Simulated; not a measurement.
# MgB2C2 (Pnnm): V_C-H, q = +3, part 2 of 2

One charge state (+3) of a complex in MgB2C2 (Pnnm), run in a cell of 80 host atoms with 1 C taken out and 1 H put in.

Plane-wave PAW DFT, PBEsol; relaxation and single points of a defect supercell at fixed charge in a uniform background.

So far: The starting structure; Geometry, PBEsol.

### 2. Geometry, PBEsol (continued)

Level of this step: plane-wave PAW DFT, PBEsol; relaxation of all atoms of a defect supercell at fixed charge in a uniform background.

Relaxation path:

```
step  energy less that of the first step (eV)  largest force component (eV/Å)
   1                                   0.0000                          3.8852
   2                                  -5.2801                          2.1571
   3                                  -6.7706                          0.8616
   4                                  -6.9108                          0.7011
   5                                  -6.9885                          0.3979
   6                                  -7.0492                          0.5136
   7                                  -7.1263                          0.4970
   8                                  -7.0730                          0.5359
   9                                  -7.1564                          0.1190
  10                                  -7.1592                          0.0985
  11                                  -7.1667                          0.1376
  12                                  -7.1722                          0.1943
  13                                  -7.1820                          0.1176
  14                                  -7.0896                          0.6762
  15                                  -7.1882                          0.0639
  16                                  -7.1895                          0.0372
  17                                  -7.1899                          0.0121
  18                                  -7.1899                          0.0121
```

Relaxation steps 8, 14 were tried and not accepted.

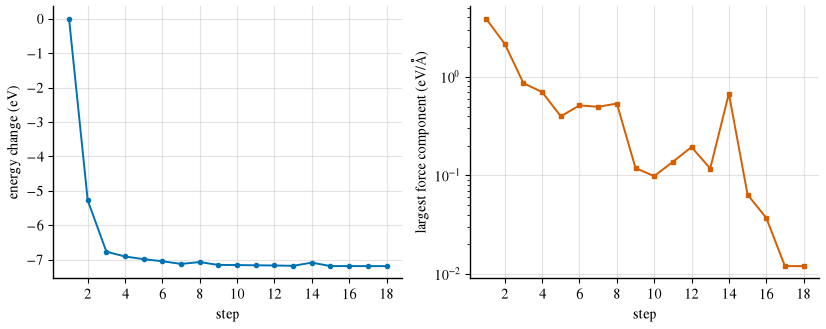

Energy and largest force along the relaxation.

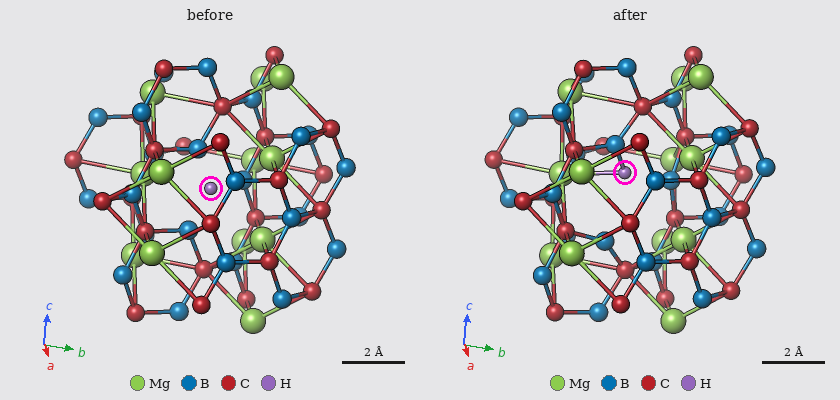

Before and after: the atoms that start within 5 Å of the centre. H80, which moves most, is ringed if it is among them.

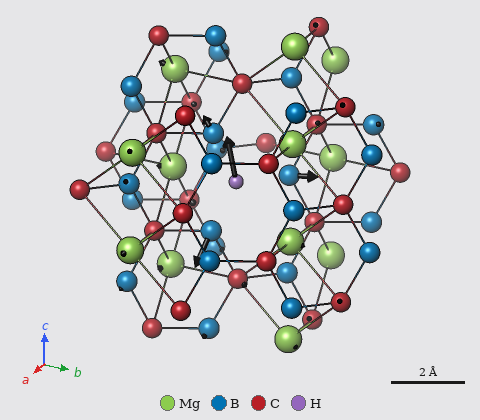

Displacements in the relaxation from the typed sites near the centre, exaggerated, the mean shift taken out; the longest in the cell stands for 0.57 Å.

The atoms that moved most (Å, from the sites as typed, ahead of the random displacement, the mean shift of all atoms taken out):

```
atom      dx      dy      dz  length
 H80  -0.011  -0.399   0.411   0.573
 B52   0.189   0.101  -0.335   0.398
 B45  -0.232   0.128   0.002   0.265
 B71   0.048  -0.103   0.115   0.162
Mg61   0.068  -0.045   0.031   0.088
 C58  -0.002   0.073  -0.003   0.073
Mg22   0.042  -0.044  -0.032   0.069
 C35  -0.031   0.050  -0.031   0.067
```

The largest force component ends at 0.0121 eV/Å, within the tolerance of 0.02 eV/Å. The energy fell by 7.19 eV, counted from the randomly displaced start.

Neighbours of the ideal centre at the end:

```
atom  distance (Å)
 H80         0.569
 B71         1.721
 B45         1.774
 B52         1.975
Mg63         2.327
Mg44         2.357
Mg42         2.453
 C56         2.715
 C76         2.718
 C57         2.725
 C77         2.743
 C74         2.773
```

Neighbours of the added atoms: H80: B71 1.32, B45 1.92, Mg42 2.12 Å.

### 3. Single point on the relaxed structure

This run also reports how far each state near the gap is spread, and the spin density at the nuclei.

The input, qp3_M2.point/input.yaml:

```yaml
crystal:
  checkpoint: "../qp3_M2.relax.run"
  host: checkpoint
total_charge: 3
basis:
  ecutwfc: 420
  xc_grid: 2
hamiltonian:
  xc: pbesol
kpoints:
  mp_grid: { grid: [1, 1, 1] }
magnetization:
  spin_polarized: true
  initial_magnetization: 2
  spin_locking: { lock_magnetization: hard }
scf:
  occupations: { method: fixed }
  max_iter: 80
output:
  forces: true
  eigenvalues: true
  charged_corrections:
    epsilon: [10.49, 6.47, 9.37]
    static_epsilon: [15.98, 10.31, 13.23]
    defect_position: [0.497092, 0.282568, 0.625]
  eigenstates: { localisation: true }
  populations: true
  efg: {}
checkpoint:
  read: "../qp3_M2.relax.run"
  write: "../qp3_M2.point.run"
  compress: false
  write_wavefunctions: false
  write_every: 100000
```

Command:

```bash
$ dft run input.yaml --threads 4 --pin off --max-ram 6594MiB --backend cpu --events-out ev --progress --plain --runs-dir out
```

Numbers of over 12 decimals in the logs are rounded to 6 here.

What it wrote:

```text
[...]
crystal.checkpoint: the structure is that of <dir>, a `relax` run, at its step 18: its result, under pbesol at a charge of 3 e; 80 atoms read, 0 with a starting moment; crystal.structure_sha256 for this input is
[...]
Crystal: 80 atoms, lattice volume = 732.606 Å³
Basis set: ecut = 420 eV, 14317 PW (Γ), exchange–correlation on 120×120×150 points (8 copies of the dense FFT grid, shifted against one another)
Bands: 270, of which v1, the nominal top of the filled ones, is band 189 counted from 1 (188 counted from 0)
Symmetry: 1 space group operations
[...]
k-points: 1
[...]
Starting moments: Σ|m| = 2 μB on 80 of 80 sites; this step starts from the density that it was given
[...]
SCF iter   1: F=—  HF=-43175.070593 eV  |F-HF|=—  |Δ(HF+E_count)|=         —  Δρ=4.46e-7 (↑4.19e-7 ↓4.46e-7)  dr2=5.75e-9  dr2_m=3.37e-10  M=2.000 μB ∫|m|=2.156 μB  β_m=0.30  ethr=4.84e-12  ⟨swp⟩=3.5  Hψ=1272  notcnv=0
[...]
SCF iter   2: F=-43175.070593 eV  HF=-43175.070593 eV  |F-HF|=1.80e-9  |Δ(HF+E_count)|=   1.19e-9  Δρ=3.45e-7 (↑3.30e-7 ↓3.45e-7)  dr2=3.53e-9  dr2_m=2.16e-10  M=2.000 μB ∫|m|=2.156 μB  ethr=1.52e-12  ⟨swp⟩=2.0  Hψ=840  notcnv=0
SCF 1 converged in 2 iterations: F = -43175.070593 eV  dr2 = 3.53e-9
[...]
SCF converged after 2 iterations
Magnetization: 2.0000 μB (190.0000 up, 188.0000 down)
Absolute magnetization: 2.1599 μB (∫|ρ↑−ρ↓|, with the PAW one-centre terms)
[...]
Per-site moments (μB) at R_I (Å): [(0.000252801, 0.947606), (-0.000449682, 0.951376), (0.000709238, 0.948777), [... 77 left out ...]
Free energy (F): -43175.070593 eV
[...]
Internal energy: -43175.070593 eV  (E = F + TS)
E sigma→0 (E₀):  -43175.070593 eV
Fermi energy:    8.117899 (↑ 8.394327, ↓ 7.563075) eV
[...]
--- Forces (eV/Å), atoms counted from 1 ---
  atom   1  Mg     0.00153937     0.00076800    -0.00073039
  atom   2  Mg    -0.00116859    -0.00081004    -0.00021886
  [... 39 atoms left out ...]
  atom  42  Mg    -0.00550680     0.00709408     0.00268753
  [... 1 atom left out ...]
  atom  44  Mg     0.00018922    -0.00220306     0.00147908
  atom  45  B      0.01181728    -0.00025943     0.00840823
  [... 6 atoms left out ...]
  atom  52  B      0.01009875    -0.00234080    -0.00700536
  [... 3 atoms left out ...]
  atom  56  C     -0.00886694    -0.00019249    -0.01205195
  atom  57  C     -0.00165184     0.00210931     0.00602213
  [... 5 atoms left out ...]
  atom  63  Mg    -0.00516382     0.00067295     0.00118717
  [... 7 atoms left out ...]
  atom  71  B     -0.00200974     0.00250895    -0.00417369
  [... 4 atoms left out ...]
  atom  76  C     -0.00691734    -0.00041951     0.00477836
  [... 3 atoms left out ...]
  atom  80  H     -0.00106742    -0.00107369    -0.00258085
  max |Σ_I F_I| component: 2.98e-5 eV/Å
--- PAW observables at the nuclei: V_zz in 10²¹ V/m², potentials from the cell's mean, atoms counted from 1 ---
  [... 82 lines on atoms farther from the defect left out ...]
  atom  42  Mg V_zz =    +1.165286   η = 0.3652   by run symmetry: allowed
            electrostatic potential = -1101.764176 V   contact ρ = 7762.487362 e/Å³   contact ρ_s (e/Å³): all electrons +0.055904, valence +0.061510
  [... 2 lines on atoms farther from the defect left out ...]
  atom  44  Mg V_zz =    +0.874823   η = 0.5337   by run symmetry: allowed
[...]
atom  45  B  V_zz =    -3.310567   η = 0.9555   by run symmetry: allowed
[...]
atom  52  B  V_zz =    -3.965804   η = 0.2879   by run symmetry: allowed
[...]
atom  56  C  V_zz =    +2.224322   η = 0.3940   by run symmetry: allowed
[...]
atom  57  C  V_zz =    +1.842818   η = 0.8609   by run symmetry: allowed
[...]
atom  63  Mg V_zz =    +0.904154   η = 0.2649   by run symmetry: allowed
[...]
atom  71  B  V_zz =    -2.488681   η = 0.9910   by run symmetry: allowed
[...]
atom  76  C  V_zz =    +2.472738   η = 0.2824   by run symmetry: allowed
[...]
atom  80  H  V_zz =    +1.121253   η = 0.3225   by run symmetry: allowed
[...]
F Makov-Payne    = n/a  (the rows are of the electrons' constant alone; dft place-levels tells what screens the charge)
[...]
--- Band table (eV) ---
[...]
--- Löwdin populations: 80 sites ---
  site symbol       q [e]    m [muB]
     0     Mg      8.3093     0.0018
     1     Mg      8.3098    -0.0008
  [... 39 atoms left out ...]
    41     Mg      8.3173     0.0021
  [... 1 atom left out ...]
    43     Mg      8.3622     0.0534
    44      B      3.2187     0.2077
  [... 6 atoms left out ...]
    51      B      3.0006     0.0531
  [... 3 atoms left out ...]
    55      C      4.5806     0.0259
    56      C      4.6022     0.0127
  [... 5 atoms left out ...]
    62     Mg      8.3497     0.0428
  [... 7 atoms left out ...]
    70      B      3.2440     0.0450
  [... 4 atoms left out ...]
    75      C      4.5762     0.0305
  [... 3 atoms left out ...]
    79      H      1.0053     0.0139
  spilling = 0.005008 (of n_electrons = 378.000000)
```

Run time: 11 s. Hardware: 4 threads of Intel Xeon Platinum 8375C at 2.90GHz (Ice Lake), shared host; peak memory 1.4 GiB.

From eigenstates.tsv, first k-point; energies on the run's zero. The participation number counts the atoms that a state is spread over, of 80; bands count from 0.

```
spin  band  energy (eV)  occupation  participation  largest share on  share
down   182        6.866        1.00           45.8               C36   0.06
down   183        6.998        1.00           27.9               C20   0.09
down   184        7.007        1.00           31.5               C17   0.09
down   185        7.070        1.00           29.7               C54   0.08
down   186        7.128        1.00           31.6               C75   0.07
down   187        7.563        1.00           54.6               C20   0.03
down   188        7.841        0.00           30.7               C13   0.04
down   189        8.692        0.00           27.0               B45   0.11
down   190        9.182        0.00           31.4               B52   0.09
down   191        9.296        0.00           34.5               B71   0.07
down   192        9.531        0.00           40.5               B45   0.06
  up   184        6.986        1.00           31.7               C17   0.09
  up   185        7.039        1.00           29.5               C16   0.08
  up   186        7.104        1.00           32.1               C75   0.07
  up   187        7.495        1.00           54.2               B45   0.04
  up   188        7.684        1.00           30.7               C13   0.04
  up   189        8.394        1.00           29.3               B45   0.10
  up   190        9.113        0.00           27.7               B52   0.12
  up   191        9.255        0.00           33.9               B71   0.08
  up   192        9.486        0.00           39.9               B45   0.06
  up   193        9.588        0.00           60.0               B52   0.03
  up   194        9.627        0.00           58.0               B52   0.04
```

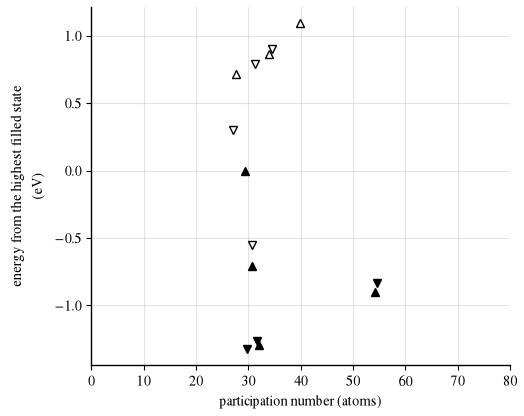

States next to the filling edge at the first k-point: energy against spread. Filled marks are occupied, open marks empty; triangles up and down are the spins.

Under PBEsol at the zone centre alone, the highest filled state is spin up, spread over 29 of 80 atoms, and the lowest empty one, 0.55 eV below it, is spin down, spread over 31 of 80 atoms.

Löwdin populations of the atoms near the centre, and their excess over far atoms of the same element, which can also hold differences between inequivalent host sites (the log counts sites from 0):

```
atom  distance from the centre (Å)  electrons  excess
 H80                          0.57      1.005       -
 B71                          1.72      3.244   0.142
 B45                          1.77      3.219   0.117
 B52                          1.97      3.001  -0.101
Mg63                          2.33      8.350   0.039
Mg44                          2.36      8.362   0.052
Mg42                          2.45      8.317   0.007
 C56                          2.72      4.581  -0.024
```

The largest moments in the atoms' spheres: C54 0.04, B45 0.04, C53 0.03, C13 0.03, C72 0.03, C78 0.03 μB.

Contact couplings A = (2/3) μ0 ge μB gN μN ρs / (2S h), for each element's most abundant magnetic isotope:

```
atom  isotope  distance from the centre (Å)  contact spin density (e/Å³)  A (MHz)
 H80       1H                          0.57                       0.0654     21.7
Mg44     25Mg                          2.36                        0.680    -13.8
 C54      13C                          3.72                        0.160     13.3
Mg63     25Mg                          2.33                        0.590    -12.0
 C59      13C                          3.87                       0.0601      5.0
 B71      11B                          1.72                       0.0458      4.9
 B45      11B                          1.77                       0.0430      4.6
 C79      13C                          3.87                       0.0549      4.6
Mg60     25Mg                          4.78                        0.167     -3.4
Mg21     25Mg                          4.78                        0.160     -3.2
```

From the caveats of place-levels on the PBEsol run of this state at the zone centre alone, each cut to its opening words:

- charge +3 (2 μB): how wide its charge is, is not read beside other atoms or cores, and a band state would take no correction
- charge +3 (2 μB): its only k-point is the zone centre, where a defect's energies can be off by tenths of an eV or more
- charge +3 (2 μB): the far atoms show a dipole or second moment of the defect's charge, for which the correction takes or leaves out 0.179 eV: further moments aren't read, and [...]
- charge +3 (2 μB): its displacements don't fall off away from the defect: farther atoms stand 0.026 Å off the host's places
- charge +3 (2 μB): its moments are held at its close (magnetization.spin_locking), by a field of 0.276 eV a Bohr magneton, and its energy and levels are of the state that this [...]
- charge +3 (2 μB): flagged: stability check not made

### 4. What came out

| Property | Result |
| --- | --- |
| charge | +3 |
| total moment | 2.00 μB, locked in the input |
| energy over the lowest state of this charge, uncorrected | 0.84 eV |
| energy gained in the first finished relaxation of this state as set up | 7.19 eV, from the start as set up |
| largest displacement from the places given at the start | 0.57 Å |
| atoms nearest to the centre | H 0.57, B 1.72, B 1.77, B 1.97, Mg 2.33, Mg 2.36 Å |
| highest filled state at the first k-point | spin up, spread over 29 of 80 atoms |
| lowest empty state at the first k-point | 0.55 eV below it, spin down, spread over 31 of 80 atoms |

In words: At charge +3 the cell relaxes by 7.19 eV from its start (a figure that depends in part on that start) in its first finished relaxation; after the last one (PBEsol) atoms stand up to 0.57 Å from the places given at the start; at the first k-point the highest filled state is spread over 29 of 80 atoms and the lowest empty one lies 0.55 eV below it. place-levels (PBEsol) holds charge +3 at 0 μB (lowest) and 2 μB (0.24 eV over the lowest), and puts (+4/+3) at -0.07 eV (with band filling) (no change of the lowest state) and (+3/+2) at -0.15 eV (no change of the lowest state) above the valence top, with a gap of 1.29 eV. Another run of this charge, with another spin or start, lies 0.84 eV lower under PBEsol at the zone centre alone, so this is not the ground state. The energy fell by 7.190 eV from the randomly displaced start; against the sites as typed, H80 ends farthest off, by 0.57 Å, once the mean shift is taken out. Under PBEsol the spin or a carrier reads as spread out; as far as it is, those hyperfine couplings shrink as the cell grows and aren't those of a centre alone. Limits: sampling at the zone centre alone can move energies of charged and open-shell states by tenths of an eV or more in cells of this size; the images are only 8.5 Å apart; PBEsol makes the gap too small and tends to spread out bound carriers.

[Logs are printed without paths, hosts, clocks, repeated set-up lines and the standing remarks that a program may print on its own settings, such as how far it seeks lower states.]

[Hosts, paths, dates, database ids (printed as entryN), source tags and the programs' standing remarks are cut or masked in the printed files.]

[A defect's name tells the site on which it was built; relaxed atoms can leave that site.]

[For some hosts the program warned that the k-mesh of the response run may be too coarse for force constants and the static dielectric constant; such warnings are not shown here.]
